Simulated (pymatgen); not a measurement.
# Ti₃AlC₂: powder lines when the lattice is scaled

Ti₃AlC₂ in the hexagonal space group P6₃/mmc; a = 3.072 Å and c = 18.730 Å. Kinematic patterns for Cu Kα radiation (1.5418 Å), computed for this cell and for copies with all axes scaled by −2.0 % and +1.0 %.

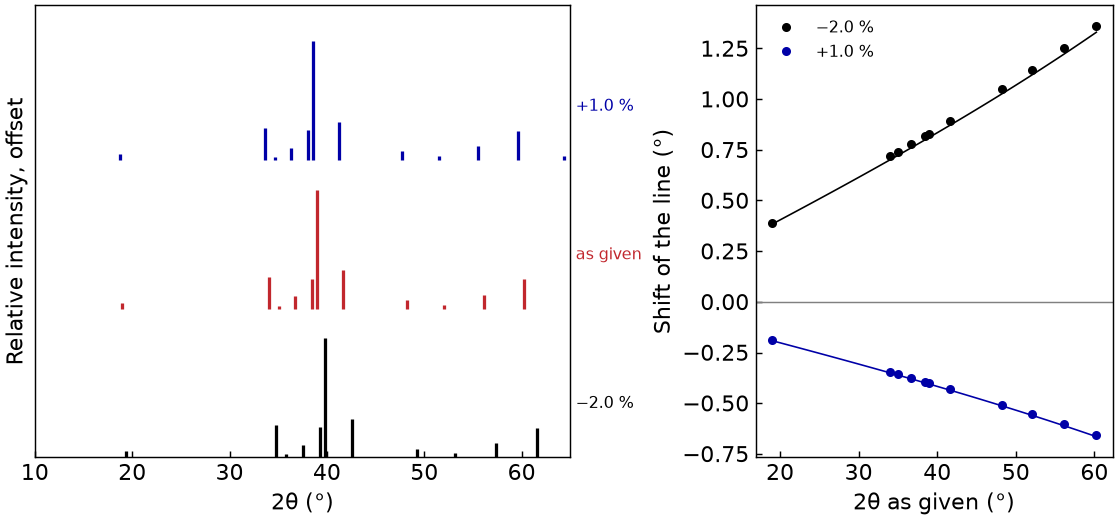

When every axis shrinks by 2.0 %, (004) at 18.95° moves by 0.39° and (110) at 60.25° by 1.36°. Differentiating Bragg's law gives Δ(2θ) = −2 tan θ · Δd/d (the curves on the right), so the same strain shifts lines at high angles most. That's why lattice constants are best taken from them.

Run times and hardware (pymatgen, X-ray powder pattern, Ti3AlC2): 3 runs, 1.5 s each, on 1 thread of Arm Neoverse V1, shared host.
